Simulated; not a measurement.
## Where V_O puts its levels in the gap of SiO2 (P3_121)

Wanted: the transition levels of a vacancy in SiO2 (P3_121), from a cell of 432 host atoms with 1 O taken out.

Main program and level: unnamed code; place-levels on PBEsol runs: charge-transition levels and formation energies with image-charge correction and potential alignment at the atomic sites; PAW set soft_1.

## (1) Set-up

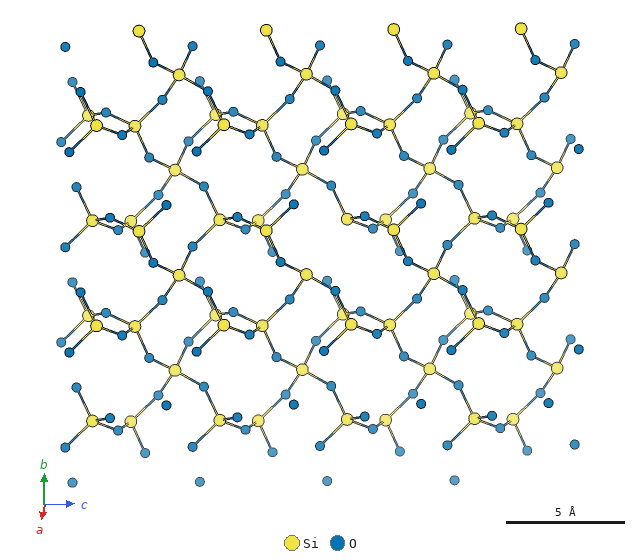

The starting structure, seen in part (silicon yellow, oxygen blue). Drawn is a slice 7 Å thick, seen along the normal of the bc plane. Bonds to atoms that aren't drawn are left out.

The cell holds 431 atoms: 144 Si and 287 O. Cell: a = 17.142 Å, b = 17.142 Å, c = 21.765 Å, α = 90.0°, β = 90.0°, γ = 120.0°. It derives from SiO2 (space group P3_121). Nearest the centre at fractional (0.407, 0.520, 0.530): Si57 at 1.62 Å, Si171 at 1.62 Å, O54 at 2.63 Å, O182 at 2.64 Å, O74 at 2.64 Å, O185 at 2.65 Å, O178 at 2.67 Å, O38 at 2.67 Å.

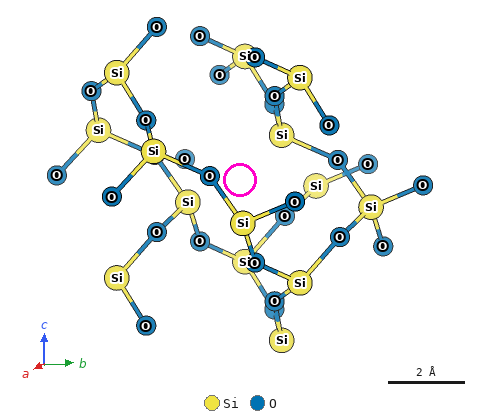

The atoms within 5 Å of the centre. A ring marks the centre wherever it is empty. Bonds to atoms that aren't drawn are left out.

Screening for the image-charge correction: ε∞ = (2.49, 2.49, 2.52), ε0 = (4.63, 4.63, 4.85), computed on the host (DFPT, PBEsol).

The cell's shortest repeat is 17.1 Å.

## (2) The runs of each charge state

A transition level is the Fermi level at which two charge states cost the same, so each charge needs its own total energy, at its own relaxed structure.

Each atom starts 0.04 Å or so off its site in a random direction. Forces are taken at the zone centre alone. The cell holds 1 electron fewer than the neutral one, with a uniform background that keeps it neutral on the whole. The electron count is odd, so at least one spin is unpaired; this run locks the moment at 1 μB.

One of the inputs; charge, spin and start change from state to state.

The input, qp1_M1.relax/input.yaml:

```yaml
crystal:
  lattice:
    - [7.4226206, 4.285452, 0.0]
    - [-7.4226206, 4.285452, 0.0]
    - [0.0, 0.0, 5.44132167]
  atoms:
    - { symbol: Si, position: [0.01981, 0.509905, 0.0] }
    - { symbol: Si, position: [0.353143, 0.176572, 0.0] }
    - { symbol: Si, position: [0.686477, 0.843238, 0.0] }
    - { symbol: Si, position: [0.156762, 0.313523, 0.666667] }
    - { symbol: Si, position: [0.490095, 0.98019, 0.666667] }
    - { symbol: Si, position: [0.823428, 0.646857, 0.666667] }
    - { symbol: Si, position: [0.156762, 0.843238, 0.333333] }
    - { symbol: Si, position: [0.490095, 0.509905, 0.333333] }
    - { symbol: Si, position: [0.823428, 0.176572, 0.333333] }
    - { symbol: O, position: [0.226523, 0.185964, 0.785389] }
    - { symbol: O, position: [0.559856, 0.852631, 0.785389] }
    - { symbol: O, position: [0.89319, 0.519297, 0.785389] }
    - { symbol: O, position: [0.147369, 0.707226, 0.118722] }
    - { symbol: O, position: [0.480703, 0.373892, 0.118722] }
    - { symbol: O, position: [0.814036, 0.040559, 0.118722] }
    - { symbol: O, position: [0.292774, 0.440144, 0.452055] }
    - { symbol: O, position: [0.626108, 0.10681, 0.452055] }
    - { symbol: O, position: [0.959441, 0.773477, 0.452055] }
    - { symbol: O, position: [0.226523, 0.040559, 0.214611] }
    - { symbol: O, position: [0.559856, 0.707226, 0.214611] }
    - { symbol: O, position: [0.89319, 0.373892, 0.214611] }
    - { symbol: O, position: [0.292774, 0.852631, 0.547945] }
    - { symbol: O, position: [0.626108, 0.519297, 0.547945] }
    - { symbol: O, position: [0.959441, 0.185964, 0.547945] }
    - { symbol: O, position: [0.147369, 0.440144, 0.881278] }
    - { symbol: O, position: [0.480703, 0.10681, 0.881278] }
    - { symbol: O, position: [0.814036, 0.773477, 0.881278] }
  supercell: [2, 2, 4]
  defects: [{ vacancy: 176 }]
total_charge: 1
basis:
  ecutwfc: 420
  xc_grid: 2
hamiltonian:
  xc: pbesol
  pseudopotentials: { kind: paw, paw: { folder: soft_1 }, xc_functional: pbe }
kpoints:
  mp_grid: { grid: [1, 1, 1] }
magnetization:
  spin_polarized: true
  initial_magnetization: 1
  spin_locking: { lock_magnetization: hard }
scf:
  occupations: { method: fixed }
  max_iter: 80
output:
  forces: true
  charged_corrections:
    epsilon: [2.49, 2.49, 2.52]
    static_epsilon: [4.63, 4.63, 4.85]
    defect_position: [0.407018, 0.52028, 0.52968]
relax:
  f_tol: 0.02
  max_steps: 60
  random_displacement: { amplitude: 0.04, seed: 7542 }
checkpoint:
  write: "../qp1_M1.relax.run"
  compress: false
  write_wavefunctions: true
  write_every: 100000
```

Started as:

```bash
$ dft run input.yaml --threads 32 --pin off --max-ram 84787MiB --backend cuda --events-out ev --progress --plain --runs-dir out --max-vram 78GiB
```

The energy is taken again at one point at (¼, ¼, ¼), on the same structure.

The run of this state that the levels use, under PBEsol:

The input, qp1_M1.quarter/input.yaml:

```yaml
crystal:
  checkpoint: "../qp1_M1.relax.run"
  host: checkpoint
total_charge: 1
basis:
  ecutwfc: 420
  xc_grid: 2
hamiltonian:
  xc: pbesol
  pseudopotentials: { kind: paw, paw: { folder: soft_1 }, xc_functional: pbe }
kpoints:
  mp_grid: { grid: [1, 1, 1], shift: [0.25, 0.25, 0.25] }
magnetization:
  spin_polarized: true
  initial_magnetization: 1
  spin_locking: { lock_magnetization: hard }
scf:
  occupations: { method: fixed }
  max_iter: 80
output:
  forces: true
  charged_corrections:
    epsilon: [2.49, 2.49, 2.52]
    static_epsilon: [4.63, 4.63, 4.85]
    defect_position: [0.407018, 0.52028, 0.52968]
  eigenvalues: true
  eigenstates: { localisation: true }
  efg: {}
checkpoint:
  read: "../qp1_M1.relax.run"
  write: "../qp1_M1.quarter.run"
  compress: false
  write_wavefunctions: false
  write_every: 100000
```

Relaxations under PBEsol at the zone centre alone; times on 1 × NVIDIA GB200 with 32 threads of Arm Neoverse V2, shared host:

| charge | moment (μB) | occupations | outcome | steps | largest displacement against the far atoms (Å) | time |
| --- | --- | --- | --- | --- | --- | --- |
| 0 | 0 | fixed | converged | 8 | 0.54 | 24 s |
| +1 | 1 | fixed | converged | 11 | 0.51 | 50 s |

Single points under PBEsol at one point at (¼, ¼, ¼); times on 1 × NVIDIA GB200 with 32 threads of Arm Neoverse V2, shared host:

| charge | moment (μB) | occupations | outcome | time |
| --- | --- | --- | --- | --- |
| 0 | 0 | fixed | converged | 16 s |
| +1 | 1 | fixed | converged | 37 s |

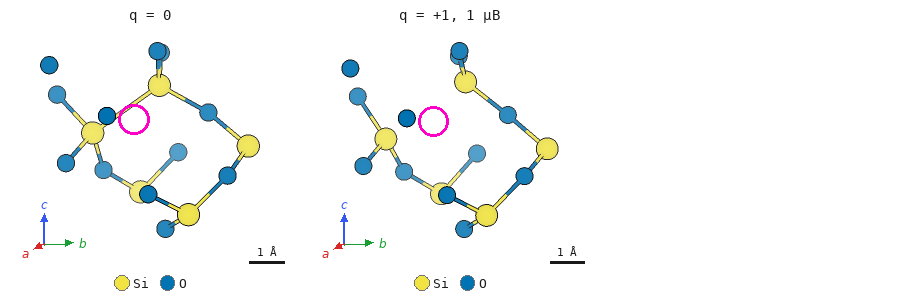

The structures near the centre after relaxation with PBEsol, by charge. A ring marks the centre wherever it is empty. Bonds to atoms that aren't drawn are left out.

Distances (Å) from the ideal centre to the nearest atoms after relaxation with PBEsol:

| charge | moment (μB) | 1. | 2. | 3. | 4. | 5. | 6. |
| --- | --- | --- | --- | --- | --- | --- | --- |
| 0 | 0 | Si 1.24 | Si 1.39 | O 2.17 | O 2.41 | O 2.42 | O 2.47 |
| +1 | 1 | Si 1.52 | Si 1.63 | O 2.21 | O 2.48 | O 2.51 | O 2.51 |

## (3) Placing the levels, PBEsol, the zone centre alone

qp1_M1.gamma/input.yaml, as its differences from qp1_M1.quarter/input.yaml of step 2:

```diff
@@ -11,3 +11,3 @@
 kpoints:
-  mp_grid: { grid: [1, 1, 1], shift: [0.25, 0.25, 0.25] }
+  mp_grid: { grid: [1, 1, 1] }
 magnetization:
@@ -26,7 +26,5 @@
   eigenvalues: true
-  eigenstates: { localisation: true }
-  efg: {}
 checkpoint:
   read: "../qp1_M1.relax.run"
-  write: "../qp1_M1.quarter.run"
+  write: "../qp1_M1.gamma.run"
   compress: false
```

The job ended after 6.4 s (1 × NVIDIA GB200 with 32 threads of Arm Neoverse V2, shared host; peak memory 5.1 GiB).

The input, levels.gamma.yaml:

```yaml
host:
  run: host.gamma.run
states: [q0.gamma.run, qp1_M1.gamma.run]
geometry_from:
  q0.gamma.run: q0.relax.run
  qp1_M1.gamma.run: qp1_M1.relax.run
  host.gamma.run: host.relax.run
chemical_potentials:
  O:
    energy: -558.291301
    dataset: <sha256 of the dataset>
```

Started as:

```bash
$ dft place-levels levels.gamma.yaml -- --threads 32 --pin off --max-ram 84787MiB --backend cuda --max-vram 78GiB
```

Numbers of over 12 decimals in the logs are rounded to 6 here.

Log:

```text
(+1/0) 0.409 eV above the valence edge, 5.313 eV under the conduction edge
formation energy of charge +1: +4.875 eV with the Fermi level at the valence edge
formation energy of charge 0: +5.284 eV with the Fermi level at the valence edge
  edges by pbesol, gap 5.722 eV; the host is sampled to repeats of 17.14 Å
[... the lines on each state left out ...]
```

Run time: 0.62 s. Hardware: 32 threads.

Under PBEsol the gap is 5.72 eV, (+1/0) 0.41 eV.

## (4) Levels against the band edges, PBEsol, one point at (¼, ¼, ¼)

A charged cell interacts with its images and the background, and its potential has another zero than the host's. place-levels removes the first by a point-charge model, screened by the static dielectric constant since the ions have relaxed around the charge, and the second by comparing potentials at atoms far from the defect.

The host is a run of the defect-free crystal in the same cutoffs, grids and k-points, so that basis and sampling errors cancel in part in the differences. The host is run in a cell of 54 atoms on a matching mesh. Its band edges are searched through the zone by a band path, so the gap is smaller than, or equal to, that on the mesh. Chemical potentials are energies per atom of O (O2 molecule), run with the same functional and cutoff.

The input, levels.quarter.yaml:

```yaml
host:
  run: host.quarter.run
states: [q0.quarter.run, qp1_M1.quarter.run]
geometry_from:
  q0.quarter.run: q0.relax.run
  qp1_M1.quarter.run: qp1_M1.relax.run
  host.quarter.run: host.relax.run
chemical_potentials:
  O:
    energy: -558.291301
    dataset: <sha256 of the dataset>
```

Started as:

```bash
$ dft place-levels levels.quarter.yaml -- --threads 32 --pin off --max-ram 84787MiB --backend cuda --max-vram 78GiB
```

Log:

```text
(+1/0) 0.409 eV above the valence edge, 5.313 eV under the conduction edge
formation energy of charge +1: +4.875 eV with the Fermi level at the valence edge
formation energy of charge 0: +5.284 eV with the Fermi level at the valence edge
  edges by pbesol, gap 5.722 eV; the host is sampled to repeats of 27.71 Å
  the defect's cells are sampled to repeats of 27.71 Å, like sampling
  charge +1: -250953.1680 eV with its correction of +0.215 eV, at epsilon [4.63, 4.63, 4.85], aligned at sites: -0.0255 eV, mean over 230 atomic sites at or beyond 8.57 Å from the defect at [0.4070, 0.5203, 0.5297], with -0.001332 for the charge's moments and [...]
  charge 0: +0.000 eV for its dipole among its images, +0.000 omitted
  of states[1] (qp1_M1.quarter.run): how wide its charge is, is not read beside other atoms or cores, and a band state would take no correction. [...]
```

The job ended after 0.65 s (32 threads).

Under PBEsol the gap is 5.72 eV, (+1/0) 0.41 eV; the stage before (PBEsol, at other k-points) gave a gap of 5.72 eV and levels within 0.00 eV of these.

Levels between the charges placed, in eV above the valence top:

|  | gap (eV) | (+1/0) |
| --- | --- | --- |
| PBEsol | 5.72 | 0.41 |

Corrections by state:

| charge | moment (μB) | image terms and alignment (eV) | band filling (eV) | ε used | over the lowest of its charge, as the program ranks them, band filling apart (eV) |
| --- | --- | --- | --- | --- | --- |
| +1 | 1.0 | 0.215 | - | principal values (4.63, 4.63, 4.85) | 0.000 |
| 0 | 0.0 | 0.000 | - | - | 0.000 |

From the program's caveats on the states, each cut to its opening words:

- charge +1 (1 μB): how wide its charge is, is not read beside other atoms or cores, and a band state would take no correction
- charge +1 (1 μB): flagged: stability check not made

The host's formation energy from the elements is -2.850 eV per atom; it sets how far the chemical potentials can move.

Limit set by the element alone; other compounds of these elements are not counted. Chemical potentials from the elements' reference states: O 0.00 eV, Si -8.55 eV. Formation energies (O-rich), with the Fermi level at the valence top and at the conduction bottom (gap 5.72 eV):

| charge | at valence top (eV) | at conduction bottom (eV) | correction included (eV) |
| --- | --- | --- | --- |
| +1 | 4.88 | 10.60 | 0.21 |
| 0 | 5.28 | 5.28 | 0.00 |

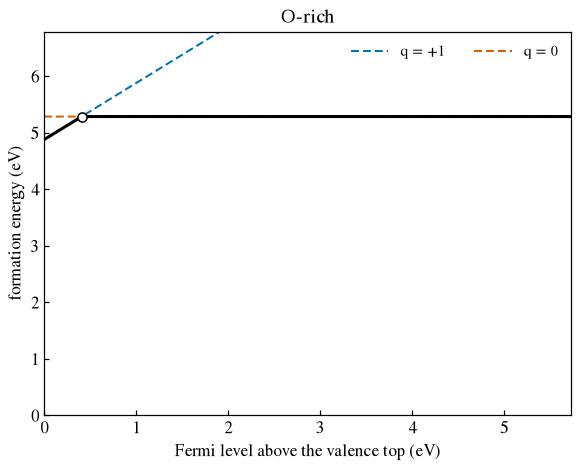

Formation energy against Fermi level; the thick line follows the lowest charge state and circles mark the transition levels.

Limit set by the element alone; other compounds of these elements are not counted. Chemical potentials from the elements' reference states: Si 0.00 eV, O -4.27 eV. Formation energies (Si-rich), with the Fermi level at the valence top and at the conduction bottom (gap 5.72 eV):

| charge | at valence top (eV) | at conduction bottom (eV) | correction included (eV) |
| --- | --- | --- | --- |
| +1 | 0.60 | 6.32 | 0.21 |
| 0 | 1.01 | 1.01 | 0.00 |

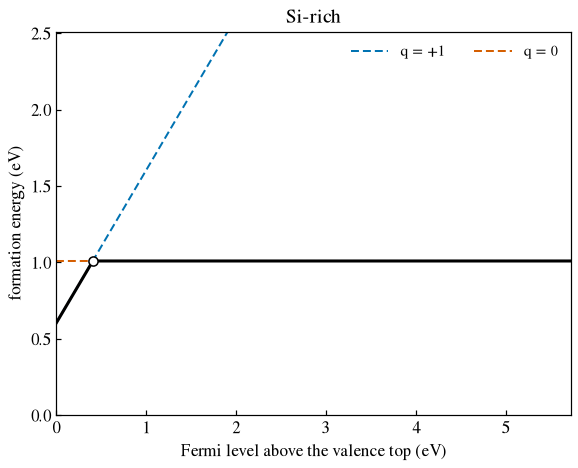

Formation energy against Fermi level; the thick line follows the lowest charge state and circles mark the transition levels.

## (5) Cost and result

Levels between neighbouring charges, in eV above each run's own valence top:

|  | gap (eV) | (+1/0) | GPU time a state at this stage (restarts are quicker than cold starts) |
| --- | --- | --- | --- |
| PBEsol, zone centre alone | 5.72 | 0.41 | 5.1 s |
| PBEsol, (¼, ¼, ¼) | 5.72 | 0.41 | 27 s |

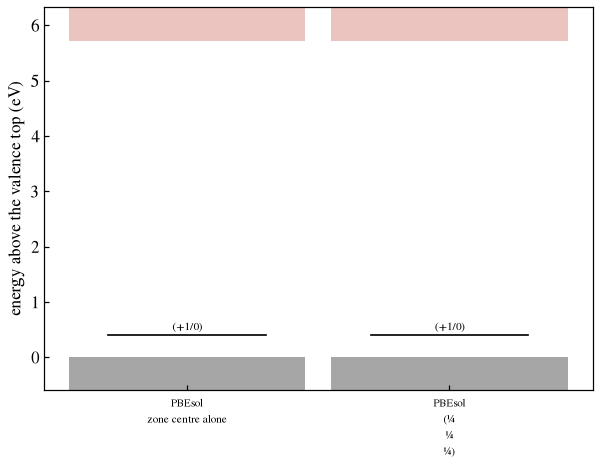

Levels between stable charges at each rung, each against its own band edges (shaded).

## (6) Outcome

* gap of the host: 5.72 eV (PBEsol)
* level (plus 1/0): 0.41 eV above the valence top
* lowest of the charges placed, just above the valence top (0.02 eV): +1
* lowest of the charges placed, just below the conduction bottom (0.02 eV): 0
* lowest formation energy at mid-gap of the charges run, O-rich: 5.28 eV
* lowest formation energy at mid-gap of the charges run, Si-rich: 1.01 eV

Of the charges placed (0 and +1), the lowest changes at 0.41 eV (+1/0) above the valence top, in a gap of 5.72 eV. Charges above +1 and below 0 were not placed, so these runs say nothing of levels that involve them. States placed: +1 at 1 μB; 0 at 0 μB. Other spin states or structures, where not listed, weren't placed. Limits: one k-point off the zone centre stands for the whole zone; PBEsol makes the gap too small and tends to spread out bound carriers; where a gas molecule sets a chemical potential or the host's formation energy, its binding is uncorrected.

[Logs are printed without paths, hosts, clocks, repeated set-up lines and the standing remarks that a program may print on its own settings, such as how far it seeks lower states.]

[Hosts, paths, dates, database ids (printed as entryN), source tags and the programs' standing remarks are cut or masked in the printed files.]

[Where a table of states has a column of steps, it counts the stored structures, which are thinned; the runs took as many ionic steps or more.]

[A defect's name tells the site on which it was built; relaxed atoms can leave that site.]

[For some hosts the program warned that the k-mesh of the response run may be too coarse for force constants and the static dielectric constant; such warnings are not shown here.]
